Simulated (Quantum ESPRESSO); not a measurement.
# Bands by layer and vacuum level of monolayer T-CdBr2

Wanted: the bands by layer, the work function or ionisation potential, and valence spectra of monolayer T-CdBr2. Spin–orbit coupling is left out of the bands unless a step names it.

Main program and level: Quantum ESPRESSO 7.5; DFT, PBEsol, plane waves, ultrasoft GBRV pseudopotentials, scalar-relativistic.

The database entry behind the starting cell has ideal inner coordinates that were not refined, so it need not match the best structure at ambient conditions.

## Step 1: The starting structure

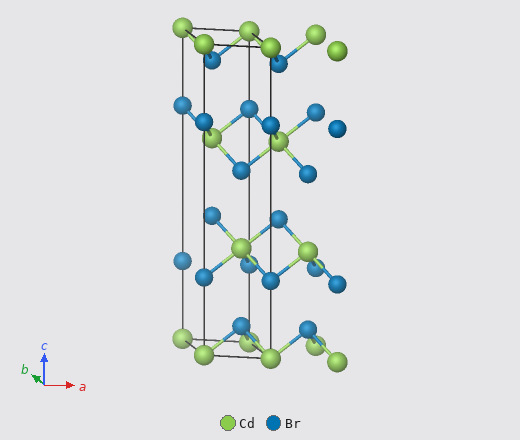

Start, viewed slightly off an axis; cadmium green, bromine blue. 2×1×1 cells are drawn. This picture shows the conventional cell, with its axes. Bonds to atoms that aren't drawn are left out. Some periodic images of atoms are drawn too.

## Step 2: The crystal that the slab is cut from

The crystal itself, as given and without relaxation, is the reference for what the surface changes.

scf.in reads:

```
&control
  calculation = 'scf'
  prefix = 'pes'
  outdir = './tmp'
  pseudo_dir = './pp'
  tprnfor = .true.
  tstress = .true.
/
&system
  ibrav = 0
  nat = 3
  ntyp = 2
  ecutwfc = 40.0
  ecutrho = 200.0
  occupations = 'smearing'
  nbnd = 17
  smearing = 'fd'
  degauss = 0.00147
/
&electrons
  conv_thr = 1.8e-08
  mixing_beta = 0.5
  electron_maxstep = 120
/
ATOMIC_SPECIES
Cd 112.4140 cd_pbesol_v1.uspp.F.UPF
Br 79.9040 br_pbesol_v1.4.uspp.F.UPF
CELL_PARAMETERS angstrom
 1.975000000 1.140266782 6.223333333
 -1.975000000 1.140266782 6.223333333
 0.000000000 -2.280533563 6.223333333
ATOMIC_POSITIONS crystal
Cd 0.000000000 0.000000000 0.000000000
Br 0.750000000 0.750000000 0.750000000
Br 0.250000000 0.250000000 0.250000000
K_POINTS automatic
8 8 8 0 0 0
```

The run is started by

```sh
$ OMP_NUM_THREADS=1 mpirun -n 4 pw.x -nk 4 -in scf.in > scf.out
```

The log of the run:

```text
Program PWSCF v.7.5 starts

     This program is part of the open-source Quantum ESPRESSO suite
     for quantum simulation of materials; please cite
         "P. Giannozzi et al., J. Phys.:Condens. Matter 21 395502 (2009);
         "P. Giannozzi et al., J. Phys.:Condens. Matter 29 465901 (2017);
         "P. Giannozzi et al., J. Chem. Phys. 152 154105 (2020);
          URL
     in publications or presentations arising from this work. More details at

     Parallel version (MPI & OpenMP), running on       4 processor cores
     Number of MPI processes:                 4
     Threads/MPI process:                     1

     MPI processes distributed on     1 nodes
     132211 MiB available memory on the printing compute node when the environment starts

     Current dimensions of program PWSCF are:
     Max number of different atomic species (ntypx) = 10
     Max number of k-points (npk) =  40000
     Max angular momentum in pseudopotentials (lmaxx) =  4
     Message from routine setup:
     using ibrav=0 with symmetry is DISCOURAGED, use correct ibrav instead

     K-points division:     npool     =       4
     Subspace diagonalization in iterative solution of the eigenvalue problem:
     a serial algorithm will be used

     G-vector sticks info
     --------------------
     sticks:   dense  smooth     PW     G-vecs:    dense   smooth      PW
     Sum        1413    1131    371                27041    19337    3567

     Using Slab Decomposition

     bravais-lattice index     =            0
     lattice parameter (alat)  =      12.5252  a.u.
     unit-cell volume          =     567.4721 (a.u.)^3
     number of atoms/cell      =            3
     number of atomic types    =            2
     number of electrons       =        26.00
     number of Kohn-Sham states=           17
     kinetic-energy cutoff     =      40.0000  Ry
     charge density cutoff     =     200.0000  Ry
     scf convergence threshold =      1.8E-08
     mixing beta               =       0.5000
     number of iterations used =            8  plain     mixing
     Exchange-correlation= SLA  PW   PSX  PSC
                           (   1   4  10   8   0   0   0)

     celldm(1)=  12.525151  celldm(2)=   0.000000  celldm(3)=   0.000000
     celldm(4)=   0.000000  celldm(5)=   0.000000  celldm(6)=   0.000000

     crystal axes: (cart. coord. in units of alat)
               a(1) = (   0.297977   0.172037   0.938942 )
               a(2) = (  -0.297977   0.172037   0.938942 )
               a(3) = (   0.000000  -0.344074   0.938942 )

     reciprocal axes: (cart. coord. in units 2 pi/alat)
               b(1) = (  1.677981  0.968783  0.355009 )
               b(2) = ( -1.677981  0.968783  0.355009 )
               b(3) = (  0.000000 -1.937565  0.355009 )

     PseudoPot. # 1 for Cd read from file:
     ./pp/cd_pbesol_v1.uspp.F.UPF
     Pseudo is Ultrasoft + core correction, Zval = 12.0
     Generated by new atomic code, or converted to UPF format
     Using radial grid of  889 points,  6 beta functions with:
                l(1) =   0
                l(2) =   0
                l(3) =   1
                l(4) =   1
                l(5) =   2
                l(6) =   2
     Q(r) pseudized with  6 coefficients,  rinner =    1.000   1.000   1.000
                                                       1.000   1.000

     PseudoPot. # 2 for Br read from file:
     ./pp/br_pbesol_v1.4.uspp.F.UPF
     Pseudo is Ultrasoft + core correction, Zval =  7.0
     Generated by new atomic code, or converted to UPF format
     Using radial grid of  879 points,  6 beta functions with:
                l(1) =   0
                l(2) =   0
                l(3) =   1
                l(4) =   1
                l(5) =   2
                l(6) =   2
     Q(r) pseudized with  8 coefficients,  rinner =    1.200   1.200   1.200
                                                       1.200   1.200

     atomic species   valence    mass     pseudopotential
     Cd               12.00   112.41400     Cd( 1.00)
     Br                7.00    79.90400     Br( 1.00)

     12 Sym. Ops., with inversion, found

   Cartesian axes

     site n.     atom                  positions (alat units)
         1        Cd     tau(   1) = (   0.0000000   0.0000000   0.0000000  )
         2        Br     tau(   2) = (   0.0000000   0.0000000   2.1126204  )
         3        Br     tau(   3) = (   0.0000000   0.0000000   0.7042068  )

     number of k points=    65  Fermi-Dirac smearing, width (Ry)=  0.0015
                       cart. coord. in units 2pi/alat
        k(    1) = (   0.0000000   0.0000000   0.0000000), wk =   0.0039062
        k(    2) = (   0.0000000  -0.2421957   0.0443762), wk =   0.0234375
        k(    3) = (   0.0000000  -0.4843914   0.0887523), wk =   0.0234375
        k(    4) = (   0.0000000  -0.7265871   0.1331285), wk =   0.0234375
        k(    5) = (  -0.0000000   0.9687827  -0.1775047), wk =   0.0117188
        k(    6) = (  -0.2097476  -0.1210978   0.0887523), wk =   0.0234375
        k(    7) = (  -0.2097476  -0.3632935   0.1331285), wk =   0.0468750
        k(    8) = (  -0.2097476  -0.6054892   0.1775047), wk =   0.0468750
        k(    9) = (  -0.2097476   1.0898806  -0.1331285), wk =   0.0468750
        k(   10) = (  -0.2097476   0.8476849  -0.0887523), wk =   0.0468750
        k(   11) = (  -0.2097476   0.6054892  -0.0443762), wk =   0.0468750
        k(   12) = (  -0.2097476   0.3632935  -0.0000000), wk =   0.0234375
        k(   13) = (  -0.4194952  -0.2421957   0.1775047), wk =   0.0234375
        k(   14) = (  -0.4194952  -0.4843914   0.2218808), wk =   0.0468750
        k(   15) = (  -0.4194952   1.2109784  -0.0887523), wk =   0.0468750
        k(   16) = (  -0.4194952   0.9687827  -0.0443762), wk =   0.0468750
[...]
k(   58) = (   1.2584857   0.2421957  -0.1775047), wk =   0.0234375
        k(   59) = (   1.0487381   0.6054892  -0.1775047), wk =   0.0234375
        k(   60) = (  -0.0000000   0.0000000   0.3993855), wk =   0.0078125
        k(   61) = (  -0.0000000   1.6953698   0.0887523), wk =   0.0234375
        k(   62) = (  -0.0000000   1.4531741   0.1331285), wk =   0.0234375
        k(   63) = (   1.4682333   0.8476849  -0.2218808), wk =   0.0234375
        k(   64) = (   1.4682333   0.6054892  -0.1775047), wk =   0.0234375
        k(   65) = (  -0.0000000   0.0000000  -0.5325140), wk =   0.0039062

     Dense  grid:    27041 G-vectors     FFT dimensions: (  60,  60,  60)

     Smooth grid:    19337 G-vectors     FFT dimensions: (  54,  54,  54)

     Estimated max dynamical RAM per process >      63.32 MB

[...]
12.2183

          k =-0.2097-0.6055 0.1775 (  2422 PWs)   bands (ev):

    -9.8600  -9.5899  -3.1872  -3.1050  -2.9774  -2.9465  -2.8766   0.2537
     1.4828   1.7299   2.5423   2.9687   3.4968   8.1390  10.5860  11.4019
    12.0498

          k =-0.2097 1.0899-0.1331 (  2422 PWs)   bands (ev):

[...]
12.0725

          k =-0.2097 0.8477-0.0888 (  2421 PWs)   bands (ev):

[...]
12.3058

          k =-0.2097 0.6055-0.0444 (  2422 PWs)   bands (ev):

[...]
12.3308

          k =-0.2097 0.3633-0.0000 (  2437 PWs)   bands (ev):

[...]
12.2529

          k =-0.4195-0.2422 0.1775 (  2439 PWs)   bands (ev):

[...]
12.3367

          k =-0.4195-0.4844 0.2219 (  2428 PWs)   bands (ev):

[...]
11.8892

          k =-0.4195 1.2110-0.0888 (  2415 PWs)   bands (ev):

[...]
12.1836

          k =-0.4195 0.9688-0.0444 (  2411 PWs)   bands (ev):

[...]
12.2205

          k =-0.4195 0.7266-0.0000 (  2408 PWs)   bands (ev):

[...]
k =-0.6292-0.3633 0.2663 (  2423 PWs)   bands (ev):

[...]
k =-0.6292 1.3321-0.0444 (  2410 PWs)   bands (ev):

[...]
k =-0.6292 1.0899-0.0000 (  2410 PWs)   bands (ev):

[...]
k = 0.8390 0.4844-0.3550 (  2402 PWs)   bands (ev):

[...]
k = 0.0000 0.0000 0.1331 (  2441 PWs)   bands (ev):

[...]
k = 0.0000-0.2422 0.1775 (  2442 PWs)   bands (ev):

[...]
k = 0.0000-0.4844 0.2219 (  2436 PWs)   bands (ev):

[...]
k =-0.0000 1.2110-0.0888 (  2428 PWs)   bands (ev):

[...]
k =-0.0000 0.9688-0.0444 (  2420 PWs)   bands (ev):

[...]
k =-0.0000 0.7266-0.0000 (  2427 PWs)   bands (ev):

[...]
k =-0.0000 0.4844 0.0444 (  2439 PWs)   bands (ev):

[...]
k =-0.2097-0.1211 0.2219 (  2443 PWs)   bands (ev):

[...]
k =-0.2097-0.3633 0.2663 (  2443 PWs)   bands (ev):

[...]
k =-0.2097 1.3321-0.0444 (  2436 PWs)   bands (ev):

[...]
k =-0.2097 1.0899-0.0000 (  2422 PWs)   bands (ev):

[...]
k =-0.2097 0.8477 0.0444 (  2417 PWs)   bands (ev):

[...]
k =-0.2097 0.6055 0.0888 (  2421 PWs)   bands (ev):

[...]
k =-0.4195-0.2422 0.3106 (  2435 PWs)   bands (ev):

[...]
k =-0.4195 1.4532-0.0000 (  2429 PWs)   bands (ev):

[...]
k =-0.4195 1.2110 0.0444 (  2406 PWs)   bands (ev):

[...]
k =-0.4195 0.9688 0.0888 (  2415 PWs)   bands (ev):

[...]
k =-0.4195 0.7266 0.1331 (  2410 PWs)   bands (ev):

[...]
k = 1.0487 0.6055-0.3106 (  2419 PWs)   bands (ev):

[...]
k = 1.0487 0.3633-0.2663 (  2416 PWs)   bands (ev):

[...]
k = 1.0487 0.1211-0.2219 (  2422 PWs)   bands (ev):

[...]
k = 1.0487-0.1211-0.1775 (  2414 PWs)   bands (ev):

[...]
k = 0.8390 0.4844-0.2219 (  2410 PWs)   bands (ev):

[...]
k = 0.8390 0.2422-0.1775 (  2401 PWs)   bands (ev):

[...]
k = 0.6292 0.3633-0.1331 (  2425 PWs)   bands (ev):

[...]
k = 0.0000 0.0000 0.2663 (  2427 PWs)   bands (ev):

[...]
k = 0.0000-0.2422 0.3106 (  2432 PWs)   bands (ev):

[...]
k =-0.0000 1.4532-0.0000 (  2435 PWs)   bands (ev):

[...]
k =-0.0000 1.2110 0.0444 (  2418 PWs)   bands (ev):

[...]
k =-0.0000 0.9688 0.0888 (  2418 PWs)   bands (ev):

[...]
k =-0.2097-0.1211 0.3550 (  2429 PWs)   bands (ev):

[...]
k =-0.2097 1.5743 0.0444 (  2431 PWs)   bands (ev):

[...]
k =-0.2097 1.3321 0.0888 (  2425 PWs)   bands (ev):

[...]
k =-0.2097 1.0899 0.1331 (  2415 PWs)   bands (ev):

[...]
k = 1.2585 0.7266-0.2663 (  2435 PWs)   bands (ev):

[...]
k = 1.2585 0.4844-0.2219 (  2425 PWs)   bands (ev):

[...]
k = 1.2585 0.2422-0.1775 (  2418 PWs)   bands (ev):

[...]
12.0639

          k = 1.0487 0.6055-0.1775 (  2427 PWs)   bands (ev):

[...]
11.9678

          k =-0.0000 0.0000 0.3994 (  2415 PWs)   bands (ev):

[...]
11.8549

          k =-0.0000 1.6954 0.0888 (  2422 PWs)   bands (ev):

[...]
12.0535

          k =-0.0000 1.4532 0.1331 (  2439 PWs)   bands (ev):

    -9.8836  -9.7219  -3.2010  -3.1763  -2.9901  -2.9713  -2.9111   0.2961
     1.8462   2.5878   2.6461   2.8632   3.6401   7.9376  10.2313  11.6430
    12.3313

          k = 1.4682 0.8477-0.2219 (  2421 PWs)   bands (ev):

   -10.0351  -9.7776  -3.2410  -3.2389  -3.0680  -2.9438  -2.9311   0.6272
     2.2039   2.8373   2.9230   3.3360   3.7066   8.0107   9.5430  11.4312
    12.1104

          k = 1.4682 0.6055-0.1775 (  2422 PWs)   bands (ev):

    -9.9239  -9.7438  -3.2094  -3.1878  -3.0216  -2.9611  -2.9223   0.4039
     2.0386   2.5359   2.6600   3.1419   3.5463   8.0915  10.3801  11.2173
    11.7498

          k =-0.0000 0.0000-0.5325 (  2412 PWs)   bands (ev):

   -10.0911  -9.8053  -3.2642  -3.2642  -3.0966  -2.9310  -2.9310   0.7681
     2.1389   3.0897   3.0897   3.7109   3.7109   7.8478   8.9398  11.8990
    11.8990

     the Fermi energy is     5.6099 ev

!    total energy              =    -195.69515685 Ry
     estimated scf accuracy    <          7.3E-09 Ry
     smearing contrib. (-TS)   =       0.00000000 Ry
     internal energy E=F+TS    =    -195.69515685 Ry

     The total energy is F=E-TS. E is the sum of the following terms:
     one-electron contribution =     -57.64444543 Ry
     hartree contribution      =      45.56601013 Ry
     xc contribution           =     -78.44432192 Ry
     ewald contribution        =    -105.17239964 Ry

     convergence has been achieved in   8 iterations

     negative rho (up, down):  2.157E-02 0.000E+00

     Forces acting on atoms (cartesian axes, Ry/au):

     atom    1 type  1   force =     0.00000000    0.00000000   -0.00000000
     atom    2 type  2   force =     0.00000000   -0.00000000    0.00101398
     atom    3 type  2   force =    -0.00000000    0.00000000   -0.00101398

     Total force =     0.001434     Total SCF correction =     0.000204
     SCF correction compared to forces is large: reduce conv_thr to get better values

     Computing stress (Cartesian axis) and pressure

     negative rho (up, down):  2.157E-02 0.000E+00
          total   stress  (Ry/bohr**3)                   (kbar)     P=        7.18
   0.00004823   0.00000000  -0.00000000            7.09        0.00       -0.00
  -0.00000000   0.00004823  -0.00000000           -0.00        7.09       -0.00
   0.00000000  -0.00000000   0.00004996            0.00       -0.00        7.35

     XML data file, charge density, pseudopotentials, collected wavefunctions

     Called by init_run:

     Called by electrons:

     Called by c_bands:

     Called by *egterg:

     Called by h_psi:
                                        0.00s GPU  (    1300 calls)

     General routines

     Parallel routines

=------------------------------------------------------------------------------=
   JOB DONE.
=------------------------------------------------------------------------------=
```

Elapsed: 1.8 min, on 4 MPI ranks of Intel Xeon at 2.50GHz (Skylake/Cascade Lake), shared host; 7.2 min of CPU time.

Numbers from this step:

* free energy: -2662.5682 eV
* Fermi energy: 5.610 eV
* pressure: 0.718 GPa
* gap on the k-mesh: 2.723 eV

At this level the gap is 2.72 eV on the k-mesh of the self-consistent run, which can miss the band edges.

[end of part 1 of 4]

[Logs are printed without paths, hosts, clocks, repeated set-up lines and the standing remarks that a program may print on its own settings, such as how far it seeks lower states.]

[Hosts, paths, dates, database ids (printed as entryN), source tags and the programs' standing remarks are cut or masked in the printed files.]

[Maps of the electrostatic potential energy from the unnamed code leave out the sawtooth potential of an applied field or a dipole correction, so their vacuum need not be flat; work functions include it.]
